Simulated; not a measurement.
Geometry relaxation, with input and output: CH₅AlO₂ (part 1 of 2)

- system: CH₅AlO₂
- method: RKS PBE0-D4/def2-TZVP

Figures and captions count atoms from 1; the log counts them from 0 in places.

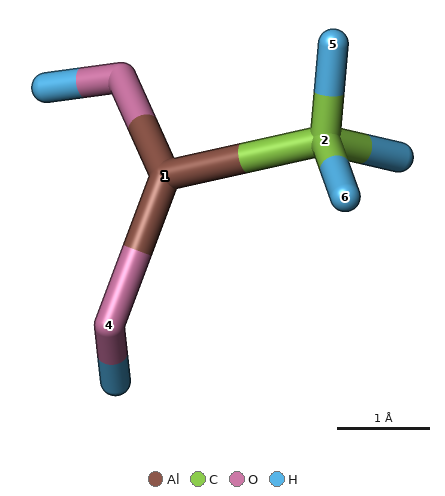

Fig. 1: The structure as given in the input (stick view, seen at a tilt; atoms are numbered from 1 in the order of the input). Sticks mark near contacts.

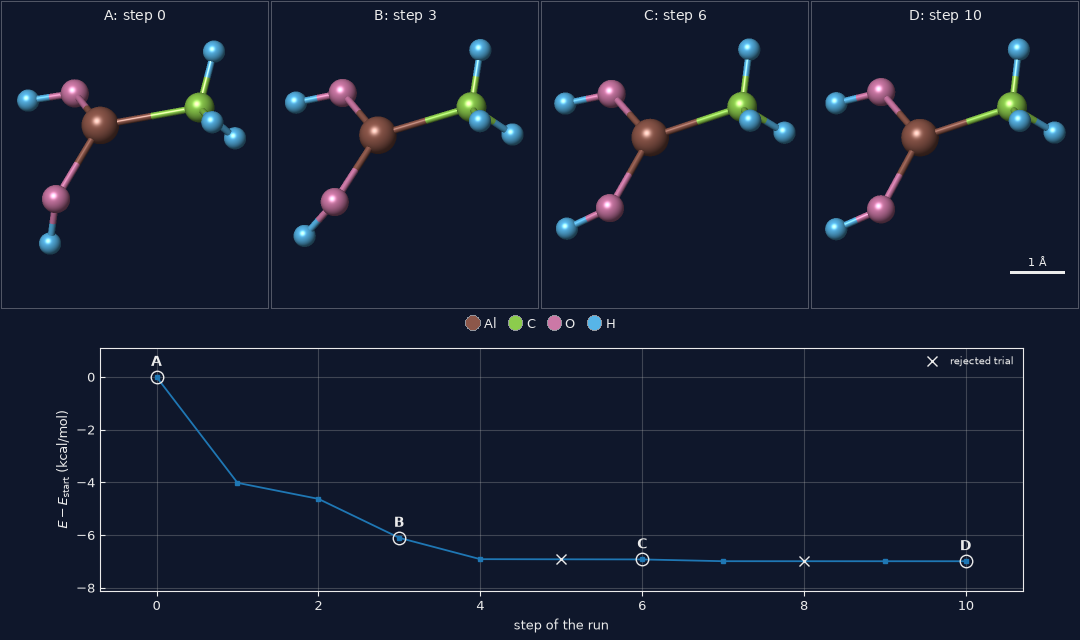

Fig. 2: Frames of the relaxation (ball-and-stick view, seen at a tilt) above the curves, on which the letters mark them (the first geometry is step 0 here and step 1 in the log).

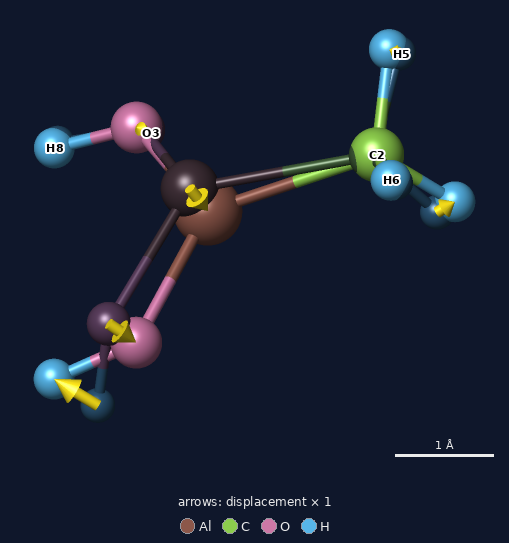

Fig. 3: Start (faint) and end (solid) with the displacements as yellow arrows, at true length (ball-and-stick view, seen at a tilt). The two geometries are laid on each other by the best rigid fit. The energy falls by 6.99 kcal/mol in 10 geometry steps. Largest force component: 1.6 eV/Å at the start, 0.0043 eV/Å at the end. The line search rejected the trial steps at points 5, 8 (counted from 0) and went back. The largest move after the best rigid fit is that of H9, 0.53 Å. By element the largest moves are H 0.53 Å, O 0.36 Å, Al 0.35 Å, C 0.05 Å. Distances before and after: Al1–O4 1.743 → 1.698 Å, Al1–C2 1.953 → 1.933 Å, Al1–O3 1.711 → 1.698 Å. Among the angles that change: C2–Al1–O3 114.9° → 118.8°, O3–Al1–O4 118.7° → 122.3°, Al1–O3–H8 122.5° → 125.5°. (Atoms are counted from 1 in the order of the input.)

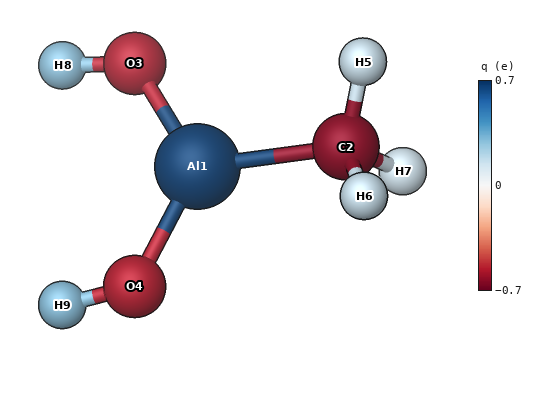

Fig. 4: Mulliken charges, as the colour of each atom (ball-and-stick view, seen at a tilt; atoms are numbered from 1 in the order of the input; Mulliken charges depend strongly on the basis). By element: Al +0.67, C −0.63, O −0.55 and H +0.14 to +0.31 e.

The input that produced these results follows, with the program's output.

**Input**
```yaml
crystal:
  periodic: [false, false, false]
  atoms:
    - {symbol: Al, position_ang: [-0.231303, -0.392788, -0.085892]}
    - {symbol: C, position_ang: [1.211138, 0.423065, -1.119095]}
    - {symbol: O, position_ang: [-1.516779, -1.025701, -1.020764]}
    - {symbol: O, position_ang: [0.096257, -1.097414, 1.474845]}
    - {symbol: H, position_ang: [0.834100, 1.143849, -1.852018]}
    - {symbol: H, position_ang: [1.950891, 0.934309, -0.494462]}
    - {symbol: H, position_ang: [1.755621, -0.336803, -1.688877]}
    - {symbol: H, position_ang: [-2.259279, -1.481387, -0.630402]}
    - {symbol: H, position_ang: [0.255565, -2.022448, 1.641496]}
basis:
  gaussian: {orbitals: def2-TZVP}
hamiltonian: {xc: pbe0, dispersion: d4}
relax: {f_tol: 0.005, max_steps: 200}
```

Run as:
```bash
dft run in.yaml --threads 8 --pin off --events-out ev --progress --plain --max-ram 19148MiB
```

**What the program printed**
```
Functional definition: PBE0
  name "PBE0"
  cite "Adamo & Barone, J. Chem. Phys. 110, 6158 (1999) doi:10.1063/1.478522"
  cite "Perdew, Burke & Ernzerhof, Phys. Rev. Lett. 77, 3865 (1996) doi:10.1103/PhysRevLett.77.3865"
  parent pbe
  parameter a = 0.25
  parameter kappa = 0.804
  parameter beta = 0.06672455060314922
  exchange = (1 - a)*pbe_x(kappa = kappa, mu = beta*pi^2/3) + a*exact_x
  correlation = pbe_c(beta = beta)
981 factors; their error is unknown
mean field evaluation 1: about -11791.5230 eV, gradient 9.1e1 eV
mean field evaluation 2: about -11770.9767 eV, gradient 1.4e2 eV
mean field evaluation 4: about -11806.1488 eV, gradient 6.8e0 eV
mean field evaluation 8: about -11806.2709 eV, gradient 3.2e-1 eV
mean field evaluation 16: about -11806.2710 eV, gradient 1.1e-5 eV
mean field -11806.27103854 eV, -433.8724580883 hartree, gradient 1.1e-5 eV, S^2 0.000000; 0 other end points of the search recorded, 0 dependent functions left out
the calculation of the forces begins
reference -11806.27107084 eV, -433.8724592754 hartree; 20, 20 occupied and 140, 140 virtual orbitals, 981 factors
relax step   1: F+E_penalty+E_count = -11806.38193326 eV  Δ(F+E_penalty+E_count) = +0.000e0 eV  max|allowed force component| = 1.644e0 eV/Å  Δτ_max = 0.0000 Å  (27 SCF iters, accepted)
these checks for a lower state are left out or cut short: starts, cluster_reference, orbital_swaps, neighbouring_geometries, increment
981 factors; their error is unknown
mean field -11806.44589161 eV, -433.8788838202 hartree, gradient 1.5e-5 eV, S^2 0.000000; 0 other end points of the search recorded, 0 dependent functions left out
the calculation of the forces begins
reference -11806.44592404 eV, -433.8788850119 hartree; 20, 20 occupied and 140, 140 virtual orbitals, 981 factors
relax step   2: F+E_penalty+E_count = -11806.55608774 eV  Δ(F+E_penalty+E_count) = -1.742e-1 eV  max|allowed force component| = 7.004e-1 eV/Å  Δτ_max = 0.1945 Å  (30 SCF iters, accepted)
these checks for a lower state are left out or cut short: starts, cluster_reference, orbital_swaps, neighbouring_geometries, increment
981 factors; their error is unknown
mean field -11806.47210175 eV, -433.8798470250 hartree, gradient 1.7e-5 eV, S^2 0.000000; 0 other end points of the search recorded, 0 dependent functions left out
the calculation of the forces begins
reference -11806.47213403 eV, -433.8798482114 hartree; 20, 20 occupied and 140, 140 virtual orbitals, 981 factors
relax step   3: F+E_penalty+E_count = -11806.58244683 eV  Δ(F+E_penalty+E_count) = -2.636e-2 eV  max|allowed force component| = 5.490e-1 eV/Å  Δτ_max = 0.0534 Å  (30 SCF iters, accepted)
these checks for a lower state are left out or cut short: starts, cluster_reference, orbital_swaps, neighbouring_geometries, increment
981 factors; their error is unknown
mean field evaluation 32: about -11806.5183 eV, gradient 4.4e-1 eV
mean field -11806.53542204 eV, -433.8821740029 hartree, gradient 1.6e-5 eV, S^2 0.000000; 0 other end points of the search recorded, 0 dependent functions left out
the calculation of the forces begins
reference -11806.53545372 eV, -433.8821751672 hartree; 20, 20 occupied and 140, 140 virtual orbitals, 981 factors
relax step   4: F+E_penalty+E_count = -11806.64660240 eV  Δ(F+E_penalty+E_count) = -6.416e-2 eV  max|allowed force component| = 3.906e-1 eV/Å  Δτ_max = 0.2000 Å  (35 SCF iters, accepted)
these checks for a lower state are left out or cut short: starts, cluster_reference, orbital_swaps, neighbouring_geometries, increment
981 factors; their error is unknown
mean field -11806.57058858 eV, -433.8834663492 hartree, gradient 1.5e-5 eV, S^2 0.000000; 0 other end points of the search recorded, 0 dependent functions left out
the calculation of the forces begins
reference -11806.57061990 eV, -433.8834675002 hartree; 20, 20 occupied and 140, 140 virtual orbitals, 981 factors
relax step   5: F+E_penalty+E_count = -11806.68163626 eV  Δ(F+E_penalty+E_count) = -3.503e-2 eV  max|allowed force component| = 6.064e-2 eV/Å  Δτ_max = 0.2000 Å  (36 SCF iters, accepted)
these checks for a lower state are left out or cut short: starts, cluster_reference, orbital_swaps, neighbouring_geometries, increment
981 factors; their error is unknown
mean field -11806.57068109 eV, -433.8834697489 hartree, gradient 1.4e-5 eV, S^2 0.000000; 0 other end points of the search recorded, 0 dependent functions left out
the calculation of the forces begins
reference -11806.57071243 eV, -433.8834709006 hartree; 20, 20 occupied and 140, 140 virtual orbitals, 981 factors
relax step   6: F+E_penalty+E_count = -11806.68160473 eV  Δ(F+E_penalty+E_count) = +3.153e-5 eV  max|allowed force component| = 6.175e-2 eV/Å  Δτ_max = 0.0063 Å  (33 SCF iters, rejected (line search))
these checks for a lower state are left out or cut short: starts, cluster_reference, orbital_swaps, neighbouring_geometries, increment
981 factors; their error is unknown
mean field -11806.57102024 eV, -433.8834822124 hartree, gradient 1.4e-5 eV, S^2 0.000000; 0 other end points of the search recorded, 0 dependent functions left out
the calculation of the forces begins
reference -11806.57105156 eV, -433.8834833636 hartree; 20, 20 occupied and 140, 140 virtual orbitals, 981 factors
relax step   7: F+E_penalty+E_count = -11806.68205914 eV  Δ(F+E_penalty+E_count) = -4.229e-4 eV  max|allowed force component| = 7.297e-2 eV/Å  Δτ_max = 0.0031 Å  (33 SCF iters, accepted)
these checks for a lower state are left out or cut short: starts, cluster_reference, orbital_swaps, neighbouring_geometries, increment
981 factors; their error is unknown
mean field evaluation 64: about -11806.5739 eV, gradient 9.8e-5 eV
mean field -11806.57388136 eV, -433.8835873567 hartree, gradient 1.6e-5 eV, S^2 0.000000; 0 other end points of the search recorded, 0 dependent functions left out
the calculation of the forces begins
reference -11806.57391274 eV, -433.8835885101 hartree; 20, 20 occupied and 140, 140 virtual orbitals, 981 factors
relax step   8: F+E_penalty+E_count = -11806.68498366 eV  Δ(F+E_penalty+E_count) = -2.925e-3 eV  max|allowed force component| = 9.648e-3 eV/Å  Δτ_max = 0.0501 Å  (30 SCF iters, accepted)
these checks for a lower state are left out or cut short: starts, cluster_reference, orbital_swaps, neighbouring_geometries, increment
981 factors; their error is unknown
mean field -11806.57371303 eV, -433.8835811708 hartree, gradient 1.4e-5 eV, S^2 0.000000; 0 other end points of the search recorded, 0 dependent functions left out
the calculation of the forces begins
reference -11806.57374442 eV, -433.8835823242 hartree; 20, 20 occupied and 140, 140 virtual orbitals, 981 factors
relax step   9: F+E_penalty+E_count = -11806.68482737 eV  Δ(F+E_penalty+E_count) = +1.563e-4 eV  max|allowed force component| = 1.033e-1 eV/Å  Δτ_max = 0.0065 Å  (32 SCF iters, rejected (line search))
these checks for a lower state are left out or cut short: starts, cluster_reference, orbital_swaps, neighbouring_geometries, increment
981 factors; their error is unknown
mean field -11806.57393061 eV, -433.8835891668 hartree, gradient 1.4e-5 eV, S^2 0.000000; 0 other end points of the search recorded, 0 dependent functions left out
the calculation of the forces begins
reference -11806.57396200 eV, -433.8835903202 hartree; 20, 20 occupied and 140, 140 virtual orbitals, 981 factors
relax step  10: F+E_penalty+E_count = -11806.68503289 eV  Δ(F+E_penalty+E_count) = -4.923e-5 eV  max|allowed force component| = 4.726e-3 eV/Å  Δτ_max = 0.0032 Å  (32 SCF iters, accepted)
these checks for a lower state are left out or cut short: starts, cluster_reference, orbital_swaps, neighbouring_geometries, increment
981 factors; their error is unknown
mean field -11806.57393994 eV, -433.8835895097 hartree, gradient 1.4e-5 eV, S^2 0.000000; 0 other end points of the search recorded, 0 dependent functions left out
the calculation of the forces begins
reference -11806.57397133 eV, -433.8835906632 hartree; 20, 20 occupied and 140, 140 virtual orbitals, 981 factors
```

The PBE0-D4/def2-TZVP relaxation behind this (9 atoms in its input) took 4.9 s of wall time on 8 threads of AMD EPYC 9R45. The host was shared, so the time is rough. The program was a development build.
